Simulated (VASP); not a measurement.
**TmSb: structure and properties in VASP**

Wanted: the relaxed cell of TmSb and its properties. The steps: full relaxation (LDA + U), second relaxation, density, ELF and potential (LDA + U), band structure (LDA + U), density of states (LDA + U), bands along the symmetry lines (LDA + U + SOC), electric field gradients (LDA + U), volume scan with LDA + U and fit for LDA + U. The start is a cell from a database of measured crystal structures.

Main program and level: VASP 6.6.1; LDA, DFT+U (Tm f 7 eV), spin-polarised from a ferromagnetic start (one magnetic atom a cell); plane waves and PAW (Tm, Sb), in the first sound run; inputs show where later runs differ.

The database entry behind the starting cell differs from later determinations by our own check (an axis about 0.4 % long against later determinations), so it need not match the best structure at ambient conditions.

### Step 1. The structure

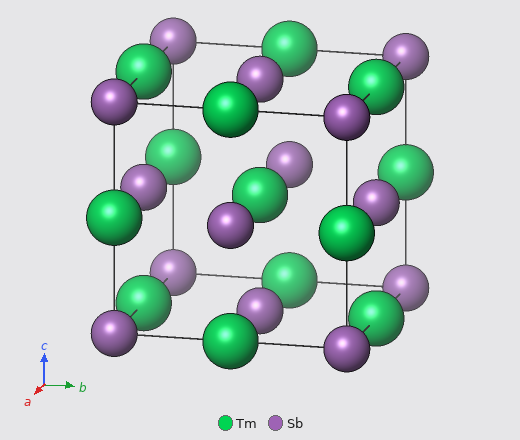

Start, viewed slightly off an axis; thulium green, antimony purple. This picture shows the conventional cell, with its axes. Some periodic images of atoms are drawn too.

### Step 2. Full relaxation (LDA + U)

Properties are meant for the cell that this level of theory prefers, so cell and atoms are relaxed first (ISIF = 3) until forces and stress are small; EDIFFG sets the threshold. LDA, the lowest rung, knows the local density alone. A Hubbard U penalises fractional filling of the localised shell, which semilocal functionals favour.

INCAR

```
SYSTEM = TmSb
PREC = Accurate
ENCUT = 450
EDIFF = 1E-06
NELM = 150
ISMEAR = 0
SIGMA = 0.05
LREAL = .FALSE.
ALGO = Normal
GGA = CA
NBANDS = 21
ISPIN = 2
MAGMOM = 2 0
LDAU = .TRUE.
LDAUTYPE = 2
LDAUL = 3 -1
LDAUU = 7 0
LDAUJ = 0 0
LDAUPRINT = 1
LASPH = .TRUE.
LMAXMIX = 6
AMIX = 0.2
BMIX = 1E-04
AMIX_MAG = 0.8
BMIX_MAG = 1E-04
LORBIT = 11
LWAVE = .FALSE.
LCHARG = .FALSE.
KPAR = 2
IBRION = 2
NSW = 60
ISIF = 3
EDIFFG = -0.01
```

POSCAR

```
TmSb
1.0
    0.0000000000      3.0527000000      3.0527000000
    3.0527000000      0.0000000000      3.0527000000
    3.0527000000      3.0527000000      0.0000000000
Tm Sb
1 1
Direct
    0.5000000000      0.5000000000      0.5000000000
    0.0000000000      0.0000000000      0.0000000000
```

KPOINTS

```
Automatic mesh
0
Gamma
6 6 6
0 0 0
```

PAW data sets: Tm and Sb (PBE family, release 64).

Run with:

```bash
mpirun -np 2 vasp_std
```

The log of the run:

```text
[banner, memory and clock lines left out]
running    2 mpi-ranks, on    1 nodes
 distrk:  each k-point on    1 cores,    2 groups
 distr:  one band on    1 cores,    1 groups

 POSCAR found type information on POSCAR TmSb
 POSCAR found :  2 types and       2 ions
|                                                                             |
|               ----> ADVICE to this user running VASP <----                  |
|                                                                             |
|     You enforced a specific xc type in the INCAR file but a different       |
|     [... a line on the potential file left out ...]
|     I HOPE YOU KNOW WHAT YOU ARE DOING!                                     |
|                                                                             |

 LDA part: xc-table for (Slater(with rela. corr.)+CA(PZ))
 , standard interpolation
 POSCAR, INCAR and KPOINTS ok, starting setup
 FFT: planning ... GRIDC
 FFT: planning ... GRID_SOFT
 FFT: planning ... GRID
 WAVECAR not read
 entering main loop
       N       E                     dE             d eps       ncg     rms          rms(c)
DAV:   1     0.165344455060E+03    0.16534E+03   -0.91023E+03  1849   0.692E+03
DAV:   2     0.223120375977E+02   -0.14303E+03   -0.13778E+03  1755   0.709E+02
DAV:   3    -0.256527644780E+01   -0.24877E+02   -0.24487E+02  1827   0.137E+02
DAV:   4    -0.705186049656E+01   -0.44866E+01   -0.44392E+01  2596   0.487E+01
DAV:   5    -0.760932949621E+01   -0.55747E+00   -0.55651E+00  2032   0.161E+01    0.254E+01
DAV:   6    -0.113009066204E+02   -0.36916E+01   -0.68483E+01  1683   0.186E+02    0.524E+01
DAV:   7    -0.811307491723E+01    0.31878E+01   -0.10292E+01  2002   0.858E+01    0.259E+01
DAV:   8    -0.849561770140E+01   -0.38254E+00   -0.34270E+00  2364   0.785E+01    0.234E+01
DAV:   9    -0.783433958928E+01    0.66128E+00   -0.25866E+00  1946   0.135E+02    0.182E+01
DAV:  10    -0.801224619308E+01   -0.17791E+00   -0.11073E+00  2051   0.143E+01    0.159E+01
DAV:  11    -0.839646305786E+01   -0.38422E+00   -0.33247E+00  1920   0.458E+01    0.200E+01
DAV:  12    -0.800314398878E+01    0.39332E+00   -0.19015E+00  1977   0.269E+01    0.813E+00
DAV:  13    -0.808397123612E+01   -0.80827E-01   -0.43384E-02  2238   0.495E+00    0.547E+00
DAV:  14    -0.821516694244E+01   -0.13120E+00   -0.86010E-02  2226   0.598E+00    0.441E+00
DAV:  15    -0.821326216075E+01    0.19048E-02   -0.40417E-01  2020   0.188E+01    0.302E+00
DAV:  16    -0.823384913706E+01   -0.20587E-01   -0.10357E-01  2434   0.324E+00    0.428E+00
DAV:  17    -0.823037370114E+01    0.34754E-02   -0.10284E-02  2186   0.209E+00    0.410E+00
DAV:  18    -0.822940451460E+01    0.96919E-03   -0.52311E-04  2458   0.199E-01    0.403E+00
DAV:  19    -0.822620534451E+01    0.31992E-02   -0.38416E-03  1623   0.147E+00    0.339E+00
DAV:  20    -0.823082508582E+01   -0.46197E-02   -0.10844E-03  2374   0.120E+00    0.260E+00
DAV:  21    -0.823038016262E+01    0.44492E-03   -0.47855E-03  1901   0.233E+00    0.139E+00
DAV:  22    -0.823033204437E+01    0.48118E-04   -0.42594E-03  2315   0.195E+00    0.226E-01
DAV:  23    -0.823065491703E+01   -0.32287E-03   -0.12797E-03  2330   0.519E-01    0.483E-01
DAV:  24    -0.823049341541E+01    0.16150E-03   -0.27687E-04  2076   0.340E-01    0.339E-01
DAV:  25    -0.823047653570E+01    0.16880E-04   -0.22385E-05  2471   0.660E-02    0.287E-01
DAV:  26    -0.823044855534E+01    0.27980E-04   -0.13511E-04  1582   0.319E-01    0.147E-01
DAV:  27    -0.823047295775E+01   -0.24402E-04   -0.30434E-05  2343   0.153E-01    0.738E-02
DAV:  28    -0.823047512685E+01   -0.21691E-05   -0.67408E-06  1827   0.163E-02    0.724E-02
DAV:  29    -0.823047723704E+01   -0.21102E-05   -0.14831E-05  1814   0.125E-01    0.380E-02
DAV:  30    -0.823047752284E+01   -0.28579E-06   -0.17588E-06  1327   0.132E-02
   1 F= -.82304775E+01 E0= -.82171400E+01  d E =-.823048E+01  mag=     1.6410
 curvature:   0.00 expect dE= 0.000E+00 dE for cont linesearch  0.000E+00
 trial: gam= 0.00000 g(F)=  0.976E-60 g(S)=  0.577E-02 ort = 0.000E+00 (trialstep = 0.100E+01)
 search vector abs. value=  0.577E-02
 bond charge predicted
       N       E                     dE             d eps       ncg     rms          rms(c)
DAV:   1    -0.921582570077E+01   -0.98535E+00   -0.62924E+00  2128   0.495E+01    0.188E+01
DAV:   2    -0.959780127400E+01   -0.38198E+00   -0.20981E+01  1574   0.172E+02    0.269E+01
DAV:   3    -0.832611879970E+01    0.12717E+01   -0.11076E+01  1589   0.923E+01    0.487E+00
DAV:   4    -0.826692463189E+01    0.59194E-01   -0.26013E-01  2345   0.107E+01    0.387E+00
DAV:   5    -0.825378952214E+01    0.13135E-01   -0.34537E-02  2280   0.125E+00    0.334E+00
DAV:   6    -0.823536895936E+01    0.18421E-01   -0.24316E-02  2568   0.185E+00    0.221E+00
DAV:   7    -0.822876557287E+01    0.66034E-02   -0.32044E-02  2536   0.274E+00    0.145E+00
DAV:   8    -0.822985621266E+01   -0.10906E-02   -0.68629E-03  2560   0.827E-01    0.110E+00
DAV:   9    -0.823034812381E+01   -0.49191E-03   -0.19426E-03  2384   0.789E-01    0.106E+00
DAV:  10    -0.823164636478E+01   -0.12982E-02   -0.13476E-03  2400   0.544E-01    0.508E-01
DAV:  11    -0.823205146413E+01   -0.40510E-03   -0.82463E-04  2552   0.162E-01    0.306E-01
DAV:  12    -0.823223749960E+01   -0.18604E-03   -0.22713E-04  2352   0.277E-01    0.208E-01
DAV:  13    -0.823227285466E+01   -0.35355E-04   -0.29548E-04  2432   0.287E-01    0.973E-02
DAV:  14    -0.823227431810E+01   -0.14634E-05   -0.40997E-05  2464   0.362E-02    0.329E-02
DAV:  15    -0.823227455264E+01   -0.23454E-06   -0.21865E-06  1600   0.130E-02
   2 F= -.82322746E+01 E0= -.82190575E+01  d E =-.179703E-02  mag=     1.6404
 trial-energy change:   -0.001797  1 .order   -0.001685   -0.005770    0.002400
 step:   0.7227(harm=  0.7062)  dis= 0.00000  next Energy=    -8.232605 (dE=-0.213E-02)
 bond charge predicted
       N       E                     dE             d eps       ncg     rms          rms(c)
DAV:   1    -0.835882286055E+01   -0.12655E+00   -0.69916E-01  2147   0.139E+01    0.783E+00
DAV:   2    -0.883017122007E+01   -0.47135E+00   -0.88830E+00  1643   0.676E+01    0.118E+01
DAV:   3    -0.828875021052E+01    0.54142E+00   -0.17041E+00  1580   0.741E+01    0.359E+00
DAV:   4    -0.824094258304E+01    0.47808E-01   -0.25559E-01  2070   0.133E+01    0.130E+00
DAV:   5    -0.823726271557E+01    0.36799E-02   -0.17537E-02  2446   0.200E+00    0.115E+00
DAV:   6    -0.823558867272E+01    0.16740E-02   -0.25399E-03  2438   0.786E-01    0.904E-01
DAV:   7    -0.823301934110E+01    0.25693E-02   -0.41217E-03  2074   0.150E+00    0.307E-01
DAV:   8    -0.823251293419E+01    0.50641E-03   -0.62940E-03  2283   0.176E+00    0.542E-01
DAV:   9    -0.823255072532E+01   -0.37791E-04   -0.89750E-04  2365   0.289E-01    0.346E-01
DAV:  10    -0.823252309050E+01    0.27635E-04   -0.58828E-05  2496   0.131E-01    0.304E-01
DAV:  11    -0.823249787081E+01    0.25220E-04   -0.51995E-05  2454   0.157E-01    0.242E-01
DAV:  12    -0.823254263204E+01   -0.44761E-04   -0.60652E-04  2475   0.506E-01    0.196E-01
DAV:  13    -0.823258295078E+01   -0.40319E-04   -0.15944E-04  2600   0.125E-01    0.129E-01
DAV:  14    -0.823260474886E+01   -0.21798E-04   -0.30533E-05  2352   0.376E-02    0.843E-02
DAV:  15    -0.823260935525E+01   -0.46064E-05   -0.11912E-05  2376   0.356E-02    0.480E-02
DAV:  16    -0.823260969161E+01   -0.33636E-06   -0.18242E-06  1552   0.107E-02
   3 F= -.82326097E+01 E0= -.82193535E+01  d E =-.213217E-02  mag=     1.6412
 curvature:  -0.35 expect dE=-0.375E-05 dE for cont linesearch -0.375E-05
 trial: gam= 0.00000 g(F)=  0.119E-59 g(S)=  0.107E-04 ort =-0.248E-03 (trialstep = 0.945E+00)
 search vector abs. value=  0.107E-04
 reached required accuracy - stopping structural energy minimisation
```

It took 2.3 min on 2 MPI ranks of Intel Xeon Platinum 8488C (Sapphire Rapids), shared host; peak memory 0.36 GiB.

Lines that name or quote the potential files are left out of all logs, and their timing lines are given in words.

Parts of OUTCAR (step 2):

```text
ion  position               nearest neighbor table
   1  0.500  0.500  0.500-   2 3.05   2 3.05   2 3.05   2 3.05   2 3.05   2 3.05
   2  0.000  0.000  0.000-   1 3.05   1 3.05   1 3.05   1 3.05   1 3.05   1 3.05

  LATTYP: Found a face centered cubic cell.
 ALAT       =     6.1054000000

 Subroutine GETGRP returns: Found 48 space group operations
 (whereof 48 operations were pure point group operations)

The static configuration has the point symmetry O_h .

 Found     16 irreducible k-points:

   k-points           NKPTS =     16   k-points in BZ     NKDIM =     16   number of bands    NBANDS=     21

   dimension x,y,z NGX =    30 NGY =   30 NGZ =   30
   dimension x,y,z NGXF=    60 NGYF=   60 NGZF=   60

   ENCUT  =  450.0 eV  33.07 Ry    5.75 a.u.   7.47  7.47  7.47*2*pi/ulx,y,z

   NELECT =      28.0000    total number of electrons

 k-points in reciprocal lattice and weights: Automatic mesh
   0.00000000  0.00000000  0.00000000       0.005
   0.16666667  0.00000000  0.00000000       0.037
   0.33333333  0.00000000  0.00000000       0.037
   0.50000000  0.00000000  0.00000000       0.019
   0.16666667  0.16666667  0.00000000       0.028
   0.33333333  0.16666667  0.00000000       0.111
   0.50000000  0.16666667  0.00000000       0.111
  -0.33333333  0.16666667  0.00000000       0.111
  -0.16666667  0.16666667  0.00000000       0.056
[...]
-0.33333333  0.33333333  0.16666667       0.111
  -0.33333333  0.50000000  0.16666667       0.056

atom =   1  type =  1  l = 3

 onsite density matrix

spin component  1

  0.9962  0.0000  0.0005 -0.0000  0.0000  0.0000  0.0000
  0.0000  0.9948  0.0000 -0.0000  0.0000 -0.0000 -0.0000
  0.0005  0.0000  0.9959 -0.0000 -0.0000 -0.0000 -0.0000
 -0.0000 -0.0000 -0.0000  0.9966  0.0000  0.0000 -0.0000
  0.0000  0.0000 -0.0000  0.0000  0.9959  0.0000 -0.0005
  0.0000 -0.0000 -0.0000  0.0000  0.0000  0.9955  0.0000
  0.0000 -0.0000 -0.0000 -0.0000 -0.0005  0.0000  0.9962

spin component  2

  0.6805  0.0000 -0.2426 -0.0000  0.0000 -0.0000 -0.0000
  0.0000  0.9932 -0.0000  0.0000  0.0000 -0.0000 -0.0000
 -0.2426 -0.0000  0.8058 -0.0000 -0.0000 -0.0000 -0.0000
 -0.0000  0.0000 -0.0000  0.4925 -0.0000 -0.0000 -0.0000
  0.0000  0.0000 -0.0000 -0.0000  0.8058  0.0000  0.2426
 -0.0000 -0.0000 -0.0000 -0.0000  0.0000  0.9937 -0.0000
 -0.0000 -0.0000 -0.0000 -0.0000  0.2426 -0.0000  0.6805

 occupancies and eigenvectors

  o =  0.4925  v =  0.0000  0.0000  0.0000  0.0000  0.0000  0.0000  0.0000  0.0037 -0.0000  0.0029  0.1763 -0.6028  0.0000  0.7782      0.0000  0.0000  0.0000  0.0000  0.0000  0.0000  0.0000  0.0000  0.0000  0.0000  0.0000  0.0000  0.0000  0.0000
  o =  0.4925  v =  0.0000  0.0000  0.0000  0.0000  0.0000  0.0000  0.0000 -0.0048  0.0000 -0.0037 -0.9843 -0.1080  0.0000  0.1394      0.0000  0.0000  0.0000  0.0000  0.0000  0.0000  0.0000  0.0000  0.0000  0.0000  0.0000  0.0000  0.0000  0.0000
  o =  0.4925  v =  0.0000  0.0000  0.0000  0.0000  0.0000  0.0000  0.0000  0.7905  0.0000  0.6124 -0.0068  0.0022  0.0000 -0.0028      0.0000  0.0000  0.0000  0.0000  0.0000  0.0000  0.0000  0.0000  0.0000  0.0000  0.0000  0.0000  0.0000  0.0000
  o =  0.9932  v =  0.0000  0.0000  0.0000  0.0000  0.0000  0.0000  0.0000  0.0000  1.0000 -0.0000  0.0000  0.0000 -0.0000  0.0000      0.0000  0.0000  0.0000  0.0000  0.0000  0.0000  0.0000  0.0000  0.0000  0.0000  0.0000  0.0000  0.0000  0.0000
  o =  0.9937  v =  0.0000  0.0000  0.0000  0.0000  0.0000  0.0000  0.0000  0.0000  0.0000 -0.0000  0.0000  0.0254  0.9995  0.0197      0.0000  0.0000  0.0000  0.0000  0.0000  0.0000  0.0000  0.0000  0.0000  0.0000  0.0000  0.0000  0.0000  0.0000
  o =  0.9937  v =  0.0000  0.0000  0.0000  0.0000  0.0000  0.0000  0.0000  0.0000  0.0000  0.0000 -0.0000 -0.7902  0.0322 -0.6121      0.0000  0.0000  0.0000  0.0000  0.0000  0.0000  0.0000  0.0000  0.0000  0.0000  0.0000  0.0000  0.0000  0.0000
  o =  0.9937  v =  0.0000  0.0000  0.0000  0.0000  0.0000  0.0000  0.0000 -0.6124  0.0000  0.7906  0.0000  0.0000  0.0000 -0.0000      0.0000  0.0000  0.0000  0.0000  0.0000  0.0000  0.0000  0.0000  0.0000  0.0000  0.0000  0.0000  0.0000  0.0000
  o =  0.9948  v =  0.0000  1.0000 -0.0000  0.0000  0.0000 -0.0000  0.0000  0.0000  0.0000  0.0000  0.0000  0.0000  0.0000  0.0000      0.0000  0.0000  0.0000  0.0000  0.0000  0.0000  0.0000  0.0000  0.0000  0.0000  0.0000  0.0000  0.0000  0.0000
  o =  0.9955  v = -0.0002  0.0000  0.0002 -0.0000 -0.0188  0.9997 -0.0146  0.0000  0.0000  0.0000  0.0000  0.0000  0.0000  0.0000      0.0000  0.0000  0.0000  0.0000  0.0000  0.0000  0.0000  0.0000  0.0000  0.0000  0.0000  0.0000  0.0000  0.0000
  o =  0.9955  v =  0.6124 -0.0000 -0.7906 -0.0000  0.0008  0.0003  0.0006  0.0000  0.0000  0.0000  0.0000  0.0000  0.0000  0.0000      0.0000  0.0000  0.0000  0.0000  0.0000  0.0000  0.0000  0.0000  0.0000  0.0000  0.0000  0.0000  0.0000  0.0000
  o =  0.9955  v = -0.0007 -0.0000  0.0008  0.0000  0.7903  0.0238  0.6122  0.0000  0.0000  0.0000  0.0000  0.0000  0.0000  0.0000      0.0000  0.0000  0.0000  0.0000  0.0000  0.0000  0.0000  0.0000  0.0000  0.0000  0.0000  0.0000  0.0000  0.0000
  o =  0.9966  v =  0.0203  0.0000  0.0158  0.9760  0.1323  0.0000 -0.1709  0.0000  0.0000  0.0000  0.0000  0.0000  0.0000  0.0000      0.0000  0.0000  0.0000  0.0000  0.0000  0.0000  0.0000  0.0000  0.0000  0.0000  0.0000  0.0000  0.0000  0.0000
  o =  0.9966  v = -0.0123 -0.0000 -0.0096 -0.2158  0.5979  0.0000 -0.7718  0.0000  0.0000  0.0000  0.0000  0.0000  0.0000  0.0000      0.0000  0.0000  0.0000  0.0000  0.0000  0.0000  0.0000  0.0000  0.0000  0.0000  0.0000  0.0000  0.0000  0.0000
  o =  0.9966  v =  0.7902  0.0000  0.6121 -0.0285  0.0059  0.0000 -0.0076  0.0000  0.0000  0.0000  0.0000  0.0000  0.0000  0.0000      0.0000  0.0000  0.0000  0.0000  0.0000  0.0000  0.0000  0.0000  0.0000  0.0000  0.0000  0.0000  0.0000  0.0000

 average (electrostatic) potential at core
       1 -33.5117       2 -86.6796

 E-fermi :   4.0074

 spin component 1
 k-point     1 :       0.0000    0.0000    0.0000
  band No.  band energies     occupation
    ...
      8      -0.9882      1.00000
      9      -0.3771      1.00000
     10      -0.3771      1.00000
     11      -0.3771      1.00000
     12      -0.2325      1.00000
     13       5.4801      0.00000
     14       5.4801      0.00000
     15       5.4801      0.00000
     16       6.3042      0.00000
     17       6.3042      0.00000
    ...

 k-point     2 :       0.1667    0.0000    0.0000
  band No.  band energies     occupation
    ...
      9      -0.3839      1.00000
     10      -0.3839      1.00000
     11      -0.3767      1.00000
     12      -0.2276      1.00000
     13       3.4258      1.00000
     14       4.3523      0.00000
     15       4.3523      0.00000
     16       6.7374      0.00000
     17       6.7686      0.00000
     18       6.7686      0.00000
    ...

 k-point     3 :       0.3333    0.0000    0.0000
  band No.  band energies     occupation
    ...
     11      -0.3759      1.00000
     12      -0.2174      1.00000
     13       1.1673      1.00000
     14       3.3192      1.00000
     15       3.3192      1.00000
     16       7.1592      0.00000
     17       7.7479      0.00000
     18       7.7479      0.00000
     19      10.3439      0.00000
     20      10.8480      0.00000
    ...

 k-point     4 :       0.5000    0.0000    0.0000
  band No.  band energies     occupation
    ...
     11      -0.3756      1.00000
     12      -0.2106      1.00000
     13       0.0630      1.00000
     14       2.9545      1.00000
     15       2.9545      1.00000
     16       8.1904      0.00000
     17       8.5109      0.00000
     18       8.6036      0.00000
     19       8.6036      0.00000
     20      11.0202      0.00000
    ...

 k-point     5 :       0.1667    0.1667    0.0000
  band No.  band energies     occupation
    ...
      9      -0.3841      1.00000
     10      -0.3833      1.00000
     11      -0.3833      1.00000
     12      -0.2258      1.00000
     13       2.9924      1.00000
     14       4.5339      0.00000
     15       4.5339      0.00000
     16       5.6649      0.00000
     17       7.3534      0.00000
     18       7.9094      0.00000
    ...

 k-point     6 :       0.3333    0.1667    0.0000
  band No.  band energies     occupation
    ...
     11      -0.3841      1.00000
     12      -0.2171      1.00000
     13       1.6826      1.00000
     14       3.3565      1.00000
     15       3.7919      1.00000
     16       6.0589      0.00000
     17       7.9644      0.00000
     18       8.1896      0.00000
     19       9.3419      0.00000
     20       9.9612      0.00000
    ...

  Total        0.0121360      0.0121360      0.0121360      0.0000000      0.0000000      0.0000000
  in kB        0.3468423      0.3468423      0.3468423      0.0000000      0.0000000      0.0000000
  external PRESSURE =       0.3468423 kB  Pullay stress =       0.0000000 kB

  energy-cutoff  :      450.00
  volume of cell :       56.06
      direct lattice vectors                 reciprocal lattice vectors
     0.000000000  3.037672678  3.037672678    -0.164599696  0.164599696  0.164599696
     3.037672678  0.000000000  3.037672678     0.164599696 -0.164599696  0.164599696
     3.037672678  3.037672678  0.000000000     0.164599696  0.164599696 -0.164599696

 POSITION                                       TOTAL-FORCE (eV/Angst)
 -----------------------------------------------------------------------------------
      3.03767      3.03767      3.03767        -0.000000     -0.000000      0.000000
      0.00000      0.00000      0.00000         0.000000      0.000000     -0.000000
 -----------------------------------------------------------------------------------
    total drift:                                0.000000     -0.000000      0.000000

  FREE ENERGIE OF THE ION-ELECTRON SYSTEM (eV)
  ---------------------------------------------------
  free  energy   TOTEN  =        -8.2326096916 eV

  energy  without entropy=       -8.2060974043  energy(sigma->0) =       -8.21935355

 reached required accuracy - stopping structural energy minimisation

 total charge
# of ion       s       p       d       f       tot
--------------------------------------------------
    1        2.128   5.957   0.477  12.414  20.977
    2        1.141   1.446   0.012   0.000   2.599
--------------------------------------------------
tot          3.269   7.403   0.489  12.414  23.575

 magnetization (x)
# of ion       s       p       d       f       tot
--------------------------------------------------
    1        0.003  -0.010   0.026   1.519   1.537
    2        0.000   0.024   0.001   0.000   0.026
--------------------------------------------------
tot          0.003   0.014   0.027   1.519   1.563

[... 6 further parts left out ...]
```

CONTCAR:

```
TmSb
   1.00000000000000
     0.0000000000000000    3.0376726778624796    3.0376726778624796
     3.0376726778624796    0.0000000000000000    3.0376726778624796
     3.0376726778624796    3.0376726778624796    0.0000000000000000
  Tm              Sb
     1     1
Direct
     0.5000000000000000    0.5000000000000000    0.5000000000000000
     0.0000000000000000    0.0000000000000000    0.0000000000000000
```

The cell holds one magnetic atom, so no antiferromagnetic order fits into it. The k-mesh is coarse for a metal. DFT+U on an f shell has many metastable occupations, and no search among them was made. The PAW data sets were made with PBE, a small mismatch for LDA. The run keeps the 48 symmetry operations of its start, so it cannot find a distortion of lower symmetry.

[end of part 1 of 9]

[Lines on the potential files, build, host, timing and source positions are cut from VASP's logs without a mark.]

[Logs are printed without paths, hosts, clocks, repeated set-up lines and the standing remarks that a program may print on its own settings, such as how far it seeks lower states.]

[Hosts, paths, dates, database ids (printed as entryN), source tags and the programs' standing remarks are cut or masked in the printed files.]

[A measured line is paired with the nearest computed mode of its activity, which favours agreement.]

[In band tables of VASP the shares of atoms and orbitals are scaled to a sum of 1 inside the atoms' spheres.]
